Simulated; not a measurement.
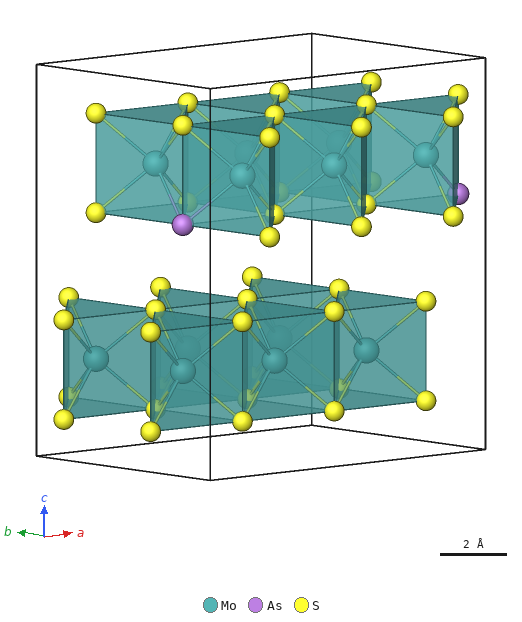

*The structure as given in the input (polyhedral view of the cell of the calculation, seen at an oblique angle; polyhedra are completed across the faces of the cell).*

**Mo12AsS23 (charge −1): field-gradient calculation (part 1 of 2)**

The run: field-gradient calculation of Mo12AsS23 (defect cell, 36 atoms in the cell, total charge −1). Method and program: DFT, PBE, plane waves, PAW, no spin polarisation.

The structure derives from an entry of the Crystallography Open Database.

## The input
```yaml
crystal:
  lattice:
    - [9.507, 0.0, 0.0]
    - [-3.169, 5.4888690092, 0.0]
    - [0.0, 0.0, 12.324]
  atoms:
    - { symbol: Mo, position: [0.1111111111, 0.3333333334, 0.25] }
    - { symbol: Mo, position: [0.1111111111, 0.8333333334, 0.25] }
    - { symbol: Mo, position: [0.4444444444, 0.3333333334, 0.25] }
    - { symbol: Mo, position: [0.4444444444, 0.8333333334, 0.25] }
    - { symbol: Mo, position: [0.7777777778, 0.3333333334, 0.25] }
    - { symbol: Mo, position: [0.7777777778, 0.8333333334, 0.25] }
    - { symbol: Mo, position: [0.2222222222, 0.1666666666, 0.75] }
    - { symbol: Mo, position: [0.2222222222, 0.6666666666, 0.75] }
    - { symbol: Mo, position: [0.5555555556, 0.1666666666, 0.75] }
    - { symbol: Mo, position: [0.5555555556, 0.6666666666, 0.75] }
    - { symbol: Mo, position: [0.8888888889, 0.1666666666, 0.75] }
    - { symbol: Mo, position: [0.8888888889, 0.6666666666, 0.75] }
    - { symbol: As, position: [0.1111111111, 0.3333333334, 0.623] }
    - { symbol: S, position: [0.1111111111, 0.8333333334, 0.623] }
    - { symbol: S, position: [0.4444444444, 0.3333333334, 0.623] }
    - { symbol: S, position: [0.4444444444, 0.8333333334, 0.623] }
    - { symbol: S, position: [0.7777777778, 0.3333333334, 0.623] }
    - { symbol: S, position: [0.7777777778, 0.8333333334, 0.623] }
    - { symbol: S, position: [0.2222222222, 0.1666666666, 0.123] }
    - { symbol: S, position: [0.2222222222, 0.6666666666, 0.123] }
    - { symbol: S, position: [0.5555555556, 0.1666666666, 0.123] }
    - { symbol: S, position: [0.5555555556, 0.6666666666, 0.123] }
    - { symbol: S, position: [0.8888888889, 0.1666666666, 0.123] }
    - { symbol: S, position: [0.8888888889, 0.6666666666, 0.123] }
    - { symbol: S, position: [0.1111111111, 0.3333333334, 0.877] }
    - { symbol: S, position: [0.1111111111, 0.8333333334, 0.877] }
    - { symbol: S, position: [0.4444444444, 0.3333333334, 0.877] }
    - { symbol: S, position: [0.4444444444, 0.8333333334, 0.877] }
    - { symbol: S, position: [0.7777777778, 0.3333333334, 0.877] }
    - { symbol: S, position: [0.7777777778, 0.8333333334, 0.877] }
    - { symbol: S, position: [0.2222222222, 0.1666666666, 0.377] }
    - { symbol: S, position: [0.2222222222, 0.6666666666, 0.377] }
    - { symbol: S, position: [0.5555555556, 0.1666666666, 0.377] }
    - { symbol: S, position: [0.5555555556, 0.6666666666, 0.377] }
    - { symbol: S, position: [0.8888888889, 0.1666666666, 0.377] }
    - { symbol: S, position: [0.8888888889, 0.6666666666, 0.377] }
total_charge: -1
kpoints:
  mp_grid: { grid: [2, 3, 2] }
scf:
  occupations: { method: fermi_dirac, width: 0.01 }
  mixing: { preconditioner: kerker }
hamiltonian:
  xc: pbe
  pseudopotentials: { kind: paw }
output:
  forces: true
  stress: true
  populations: true
  efg:
    quadrupole_moments_barn: { Mo: -0.022, As: 0.311, S: -0.0694 }
    contact_densities: true
```

Command:
```bash
dft run input.yaml --threads 4 --pin off --max-ram 8192MiB --backend cpu --events-out ev --progress --plain --runs-dir out
```

## Log
```
Mo: output.efg is read without spin–orbit coupling, which moves field gradients at and beside such atoms by some per cent and up to a factor of two; PAW files take it under magnetization.noncollinear and magnetization.spin_orbit
Engine: dft, x86_64-unknown-linux-gnu
Pseudopotentials: kind: paw
Pseudopotential: Mo, paw, valence charge 14, recommended cutoff 420 eV (normal), Mo.paw
Pseudopotential: As, paw, valence charge 15, recommended cutoff 420 eV (normal), As.paw
Pseudopotential: S, paw, valence charge 6, recommended cutoff 420 eV (normal), S.paw
Functional definition: PBE
  parameter kappa = 0.804
  parameter beta = 0.06672455060314922
  exchange = pbe_x(kappa = kappa, mu = beta*pi^2/3)
  correlation = pbe_c(beta = beta)
Crystal: 36 atoms, lattice volume = 643.099 Å³
Basis set: ecut = 420 eV, 12541 PW (Γ), exchange–correlation on 128×90×180 points (8 copies of the dense FFT grid, shifted against one another)
Bands: 197, of which v1, the nominal top of the filled ones, is band 161 counted from 1 (160 counted from 0)
Symmetry: 1 space group operations
Space group: P1 (ITA 1), of the structure as read, at distance tolerance 8.6e-5 Å
k-points: 8 of 12 (time reversal used)
Non-local potential: Mo, projectors of the file, l = 0: 3, l = 1: 2, l = 2: 2, l = 3: 1
Non-local potential: As, projectors of the file, l = 0: 2, l = 1: 2, l = 2: 3, l = 3: 1
Non-local potential: S, projectors of the file, l = 0: 2, l = 1: 2, l = 2: 2
PAW form: soft (Blöchl's): semilocal exchange-correlation on the pseudo side does not see the compensation charge
PAW one-centre angular grid: Mo, 590 points (default); XC on 64 Gauss nodes
PAW one-centre angular grid: As, 590 points (default); XC on 64 Gauss nodes
PAW one-centre angular grid: S, 110 points (default); XC on 64 Gauss nodes
Initial density: superposition of atomic densities (neutral atoms scaled as one to the charged cell's electrons: chi_scale 0, normalization atom), corrected by the library's trained network
Initial wavefunctions: pseudopotential atomic-orbital guess
Functional: x = pbe(κ = 0.804, μ = 0.2195149727645171), c = pbe(β = 0.06672455060314922)
SCF iter   1: F=—  HF=-85094.699740 eV  |F-HF|=—  |Δ(HF+E_count)|=         —  Δρ=1.28e-2  dr2=3.04e0  ethr=1.77e-3  ⟨swp⟩=6.0  Hψ=5840  notcnv=0  defer=4
SCF iter   2: F=—  HF=-85094.392647 eV  |F-HF|=—  |Δ(HF+E_count)|=   3.07e-1  Δρ=4.42e-3  dr2=4.45e-1  ethr=9.44e-4  ⟨swp⟩=2.0  Hψ=1896  notcnv=0  defer=217
SCF iter   3: F=—  HF=-85094.377716 eV  |F-HF|=—  |Δ(HF+E_count)|=   1.49e-2  Δρ=2.56e-3  dr2=3.15e-1  ethr=1.38e-4  ⟨swp⟩=1.6  Hψ=1374  notcnv=0  defer=217
SCF iter   4: F=—  HF=-85094.337330 eV  |F-HF|=—  |Δ(HF+E_count)|=   4.04e-2  Δρ=1.41e-3  dr2=1.37e-1  ethr=9.78e-5  ⟨swp⟩=2.1  Hψ=1844  notcnv=0  defer=217
SCF iter   5: F=—  HF=-85094.327032 eV  |F-HF|=—  |Δ(HF+E_count)|=   1.03e-2  Δρ=1.69e-3  dr2=1.06e-1  ethr=4.26e-5  ⟨swp⟩=2.2  Hψ=2006  notcnv=0  defer=217
SCF iter   6: F=—  HF=-85094.310287 eV  |F-HF|=—  |Δ(HF+E_count)|=   1.67e-2  Δρ=6.49e-4  dr2=2.01e-2  ethr=3.30e-5  ⟨swp⟩=2.8  Hψ=2281  notcnv=0  defer=230
SCF iter   7: F=—  HF=-85094.307109 eV  |F-HF|=—  |Δ(HF+E_count)|=   3.18e-3  Δρ=5.00e-4  dr2=7.99e-3  ethr=6.26e-6  ⟨swp⟩=2.0  Hψ=2364  notcnv=0  defer=230
SCF iter   8: F=—  HF=-85094.305832 eV  |F-HF|=—  |Δ(HF+E_count)|=   1.28e-3  Δρ=3.54e-4  dr2=2.93e-3  ethr=2.48e-6  ⟨swp⟩=2.0  Hψ=2295  notcnv=0  defer=230
SCF iter   9: F=—  HF=-85094.305580 eV  |F-HF|=—  |Δ(HF+E_count)|=   2.52e-4  Δρ=1.74e-4  dr2=4.94e-4  ethr=9.11e-7  ⟨swp⟩=2.2  Hψ=1987  notcnv=0  defer=230
SCF iter  10: F=—  HF=-85094.305598 eV  |F-HF|=—  |Δ(HF+E_count)|=   1.85e-5  Δρ=8.42e-5  dr2=7.12e-5  ethr=1.53e-7  ⟨swp⟩=2.2  Hψ=2259  notcnv=0  defer=230
SCF iter  11: F=—  HF=-85094.306016 eV  |F-HF|=—  |Δ(HF+E_count)|=   4.17e-4  Δρ=4.99e-5  dr2=3.75e-5  ethr=2.21e-8  ⟨swp⟩=2.0  Hψ=2451  notcnv=0  defer=230
SCF iter  12: F=—  HF=-85094.306020 eV  |F-HF|=—  |Δ(HF+E_count)|=   4.38e-6  Δρ=1.94e-5  dr2=2.82e-6  ethr=1.16e-8  ⟨swp⟩=2.0  Hψ=2018  notcnv=0  defer=230
SCF iter  13: F=—  HF=-85094.306023 eV  |F-HF|=—  |Δ(HF+E_count)|=   3.20e-6  Δρ=1.30e-5  dr2=2.29e-6  ethr=8.75e-10  ⟨swp⟩=2.6  Hψ=2255  notcnv=0  defer=230
SCF iter  14: F=—  HF=-85094.306023 eV  |F-HF|=—  |Δ(HF+E_count)|=   3.49e-7  Δρ=6.09e-6  dr2=5.39e-7  ethr=7.12e-10  ⟨swp⟩=2.0  Hψ=2008  notcnv=0  defer=230
SCF iter  15: F=—  HF=-85094.306024 eV  |F-HF|=—  |Δ(HF+E_count)|=   9.27e-8  Δρ=3.96e-6  dr2=2.55e-7  ethr=1.67e-10  ⟨swp⟩=2.0  Hψ=1988  notcnv=0  defer=230
SCF iter  16: F=-85094.306024 eV  HF=-85094.306024 eV  |F-HF|=1.47e-8  |Δ(HF+E_count)|=   5.11e-9  Δρ=1.41e-6  dr2=3.87e-8  ethr=3.11e-11  ⟨swp⟩=8.4  Hψ=7312  notcnv=0
SCF 1 converged in 16 iterations: F = -85094.306024 eV  dr2 = 3.87e-8
  greatest PAW one-centre occupation: 0.999 electrons in one spin orbital (limit 2), on the As atom at site 12 (counted from 0), in its partial waves of l = 2
```

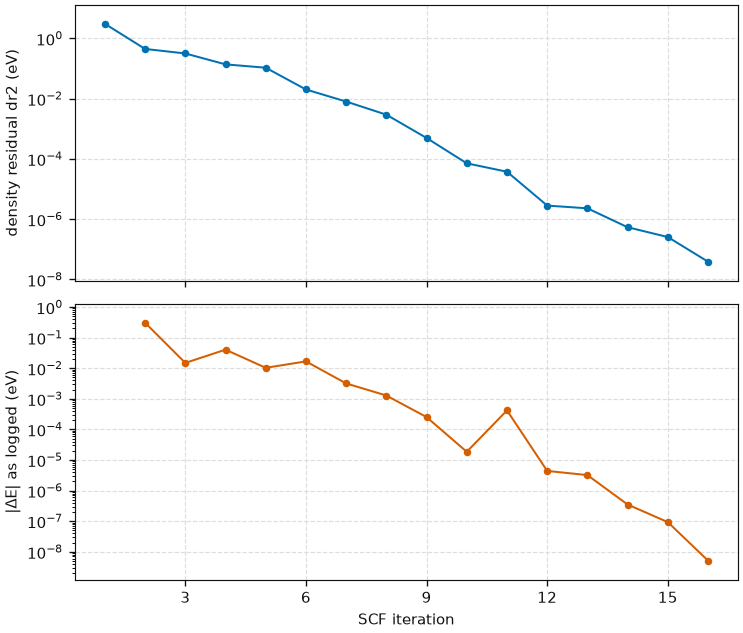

*Convergence of the self-consistent field: density residual dr2 and size of the energy change against the SCF iteration.*

The residual falls at every step.

```
SCF converged after 16 iterations
Free energy (F): -85094.306024 eV
Harris-Foulkes:  -85094.306024 eV  (|F-HF|=1.47e-8)
Internal energy: -85094.306024 eV  (E = F + TS)
E sigma→0 (E₀):  -85094.306024 eV
Fermi energy:    11.530048 eV
--- Per-component energies (eV) ---
  E_band       = -2042.388778
  E_kinetic    = 7896.541869
  E_local      = -25611.092833  (includes V_loc(G=0)·N_el)
  E_nonlocal   = 1695.745036
  E_hartree    = 10226.211783
  E_xc         = -4538.767182
  E_vxc        = -4871.126216  (∫ρ·V_xc dr)
  E_paw        = -54055.103583  (= ΣΔE_a)
  E_vpaw       = -1604.866737  (= ΣTr[D̂ρ^β])
  E_aug_tail   = 0.000517  (compensation charges beyond the density's cutoff)
  E_ewald      = -20707.841630
  E_smearing   = -0.000000  (= −TS)
  E_closure    = -0.000000  (closes the sum)
  E_deformation_potential = -17.203335  (in the stress; not in F)
  Σ components = -85094.306024   (vs F -85094.306024, Δ=0.00e0)
--- Forces (eV/Å), atoms counted from 1 ---
  atom   1  Mo     0.00185340     0.00113884    -0.00572186
  atom   2  Mo     0.00266441     0.00165857    -0.05016487
  atom   3  Mo    -0.00059378    -0.00622919    -0.03348034
  atom   4  Mo    -0.00055021     0.00551641    -0.02964266
  atom   5  Mo    -0.00136787    -0.00364441    -0.04594735
  atom   6  Mo    -0.00243157     0.00151612    -0.05141174
  atom   7  Mo     0.88170790    -0.46549777     1.21930793
  atom   8  Mo     0.03449789     0.99546263     1.21979660
  atom   9  Mo     0.04113050     0.04153978     0.18418410
  atom  10  Mo     0.04178591     0.00799814     0.09868005
  atom  11  Mo    -0.90284114    -0.52353094     1.15317283
  atom  12  Mo    -0.06741871    -0.03816115     0.07016606
  atom  13  As    -0.00432134    -0.00366435    -3.43915536
  atom  14  S     -0.01893597    -0.01093710    -0.06884920
  atom  15  S     -0.05270108    -0.00203183     0.00153230
  atom  16  S     -0.02600535    -0.04317514     0.02744991
  atom  17  S      0.05405309     0.00579917     0.00294121
  atom  18  S      0.04092081     0.05116224     0.03670746
  atom  19  S     -0.00365371    -0.00159973     0.02493456
  atom  20  S     -0.00347657    -0.00250146     0.02425723
  atom  21  S      0.00281502     0.00328881     0.02966850
  atom  22  S      0.00280897    -0.00009960     0.03370629
  atom  23  S      0.00148383    -0.00005266     0.02831687
  atom  24  S      0.00098616     0.00138991     0.03489793
  atom  25  S     -0.00230821    -0.00259188    -0.10202659
  atom  26  S     -0.15922608    -0.09097698    -0.05894512
  atom  27  S      0.06004895     0.08009615    -0.10422182
  atom  28  S      0.09554588     0.00681353    -0.11670598
  atom  29  S     -0.06161281     0.09720289    -0.08769188
  atom  30  S      0.04561690    -0.10564742    -0.08801359
  atom  31  S     -0.03180818     0.02185823     0.04208950
  atom  32  S      0.00353703    -0.03817552     0.04159799
  atom  33  S     -0.00250065    -0.00788540    -0.00912450
  atom  34  S      0.00023931     0.00654220    -0.01220670
  atom  35  S      0.03414253     0.01760579     0.04050516
  atom  36  S     -0.00407909    -0.00018257    -0.01061106
  max |Σ_I F_I| component: 8.14e-6 eV/Å
--- Stress (GPa, compression-positive) ---
        2.559930       0.005553      -0.007018
        0.005553       2.555172      -0.005516
       -0.007018      -0.005516       3.467288
  P = ⅓ Tr σ = 2.8608 GPa (28.608 kbar)
--- PAW observables at the nuclei: V_zz in 10²¹ V/m², potentials from the cell's mean, atoms counted from 1 ---
  atom   1  Mo V_zz =    -7.802627   η = 0.0090   by run symmetry: allowed   C_q = +4.1507 MHz
            electrostatic potential = -6351.005068 V   contact ρ = 595254.381603 e/Å³
  atom   2  Mo V_zz =    -7.514904   η = 0.0127   by run symmetry: allowed   C_q = +3.9976 MHz
            electrostatic potential = -6350.999996 V   contact ρ = 595254.458364 e/Å³
  atom   3  Mo V_zz =    -7.513702   η = 0.0084   by run symmetry: allowed   C_q = +3.9970 MHz
            electrostatic potential = -6350.995475 V   contact ρ = 595254.479496 e/Å³
  atom   4  Mo V_zz =    -7.535521   η = 0.0055   by run symmetry: allowed   C_q = +4.0086 MHz
            electrostatic potential = -6350.994377 V   contact ρ = 595254.494272 e/Å³
  atom   5  Mo V_zz =    -7.532788   η = 0.0089   by run symmetry: allowed   C_q = +4.0071 MHz
            electrostatic potential = -6350.998166 V   contact ρ = 595254.451176 e/Å³
  atom   6  Mo V_zz =    -7.562834   η = 0.0075   by run symmetry: allowed   C_q = +4.0231 MHz
            electrostatic potential = -6350.998158 V   contact ρ = 595254.449857 e/Å³
  atom   7  Mo V_zz =    -9.231028   η = 0.0919   by run symmetry: allowed   C_q = +4.9105 MHz
            electrostatic potential = -6351.950350 V   contact ρ = 595253.881542 e/Å³
  atom   8  Mo V_zz =    -9.237104   η = 0.0940   by run symmetry: allowed   C_q = +4.9137 MHz
            electrostatic potential = -6351.949913 V   contact ρ = 595253.892301 e/Å³
  atom   9  Mo V_zz =    -6.933734   η = 0.2512   by run symmetry: allowed   C_q = +3.6885 MHz
            electrostatic potential = -6351.610056 V   contact ρ = 595253.878938 e/Å³
  atom  10  Mo V_zz =    -6.776485   η = 0.1780   by run symmetry: allowed   C_q = +3.6048 MHz
            electrostatic potential = -6351.581521 V   contact ρ = 595253.944620 e/Å³
  atom  11  Mo V_zz =    -9.053205   η = 0.1470   by run symmetry: allowed   C_q = +4.8159 MHz
            electrostatic potential = -6351.922611 V   contact ρ = 595254.051618 e/Å³
  atom  12  Mo V_zz =    -6.633295   η = 0.1234   by run symmetry: allowed   C_q = +3.5286 MHz
            electrostatic potential = -6351.583164 V   contact ρ = 595253.943974 e/Å³
  atom  13  As V_zz =   -14.015377   η = 0.0095   by run symmetry: allowed   C_q = -105.3949 MHz
            electrostatic potential = -4518.519467 V   contact ρ = 235508.589737 e/Å³
  atom  14  S  V_zz =    -5.222897   η = 0.1015   by run symmetry: allowed   C_q = +8.7645 MHz
            electrostatic potential = -1637.155112 V   contact ρ = 19770.711391 e/Å³
  atom  15  S  V_zz =    -5.107570   η = 0.1323   by run symmetry: allowed   C_q = +8.5709 MHz
            electrostatic potential = -1637.116914 V   contact ρ = 19770.773228 e/Å³
  atom  16  S  V_zz =    -5.064112   η = 0.1549   by run symmetry: allowed   C_q = +8.4980 MHz
            electrostatic potential = -1637.108961 V   contact ρ = 19770.806722 e/Å³
  atom  17  S  V_zz =    -5.166667   η = 0.1146   by run symmetry: allowed   C_q = +8.6701 MHz
            electrostatic potential = -1637.117743 V   contact ρ = 19770.781753 e/Å³
  atom  18  S  V_zz =    -5.158830   η = 0.1465   by run symmetry: allowed   C_q = +8.6570 MHz
            electrostatic potential = -1637.108140 V   contact ρ = 19770.818220 e/Å³
  atom  19  S  V_zz =    -5.273455   η = 0.0148   by run symmetry: allowed   C_q = +8.8493 MHz
            electrostatic potential = -1636.546727 V   contact ρ = 19771.659950 e/Å³
  atom  20  S  V_zz =    -5.272233   η = 0.0149   by run symmetry: allowed   C_q = +8.8473 MHz
            electrostatic potential = -1636.546669 V   contact ρ = 19771.658300 e/Å³
  atom  21  S  V_zz =    -5.270192   η = 0.0044   by run symmetry: allowed   C_q = +8.8438 MHz
            electrostatic potential = -1636.542026 V   contact ρ = 19771.654525 e/Å³
  atom  22  S  V_zz =    -5.273488   η = 0.0027   by run symmetry: allowed   C_q = +8.8494 MHz
            electrostatic potential = -1636.544232 V   contact ρ = 19771.660240 e/Å³
  atom  23  S  V_zz =    -5.269523   η = 0.0133   by run symmetry: allowed   C_q = +8.8427 MHz
            electrostatic potential = -1636.546574 V   contact ρ = 19771.654724 e/Å³
  atom  24  S  V_zz =    -5.286449   η = 0.0008   by run symmetry: allowed   C_q = +8.8711 MHz
            electrostatic potential = -1636.548470 V   contact ρ = 19771.681517 e/Å³
  atom  25  S  V_zz =    -4.836433   η = 0.0064   by run symmetry: allowed   C_q = +8.1159 MHz
            electrostatic potential = -1637.126660 V   contact ρ = 19770.846553 e/Å³
  atom  26  S  V_zz =    -4.482739   η = 0.0696   by run symmetry: allowed   C_q = +7.5224 MHz
            electrostatic potential = -1637.216913 V   contact ρ = 19770.661529 e/Å³
  atom  27  S  V_zz =    -4.757607   η = 0.2255   by run symmetry: allowed   C_q = +7.9837 MHz
            electrostatic potential = -1637.137860 V   contact ρ = 19770.787291 e/Å³
  atom  28  S  V_zz =    -4.763468   η = 0.2259   by run symmetry: allowed   C_q = +7.9935 MHz
            electrostatic potential = -1637.130934 V   contact ρ = 19770.774785 e/Å³
  atom  29  S  V_zz =    -4.758161   η = 0.2317   by run symmetry: allowed   C_q = +7.9846 MHz
            electrostatic potential = -1637.141390 V   contact ρ = 19770.801735 e/Å³
  atom  30  S  V_zz =    -4.752165   η = 0.2286   by run symmetry: allowed   C_q = +7.9745 MHz
            electrostatic potential = -1637.135702 V   contact ρ = 19770.803538 e/Å³
  atom  31  S  V_zz =    -5.066119   η = 0.0191   by run symmetry: allowed   C_q = +8.5014 MHz
            electrostatic potential = -1636.547009 V   contact ρ = 19771.949011 e/Å³
  atom  32  S  V_zz =    -5.067508   η = 0.0200   by run symmetry: allowed   C_q = +8.5037 MHz
            electrostatic potential = -1636.547057 V   contact ρ = 19771.953283 e/Å³
  atom  33  S  V_zz =    -5.243542   η = 0.0082   by run symmetry: allowed   C_q = +8.7991 MHz
            electrostatic potential = -1636.556397 V   contact ρ = 19771.672744 e/Å³
  atom  34  S  V_zz =    -5.268115   η = 0.0350   by run symmetry: allowed   C_q = +8.8403 MHz
            electrostatic potential = -1636.554211 V   contact ρ = 19771.685656 e/Å³
```

Time and hardware: the run behind this (36 atoms in its input) took 26 s on 4 threads of Intel Xeon 6975P-C (Granite Rapids), with a peak memory of 2.8 GiB. The host was shared, so the time is rough. The program was a development build.
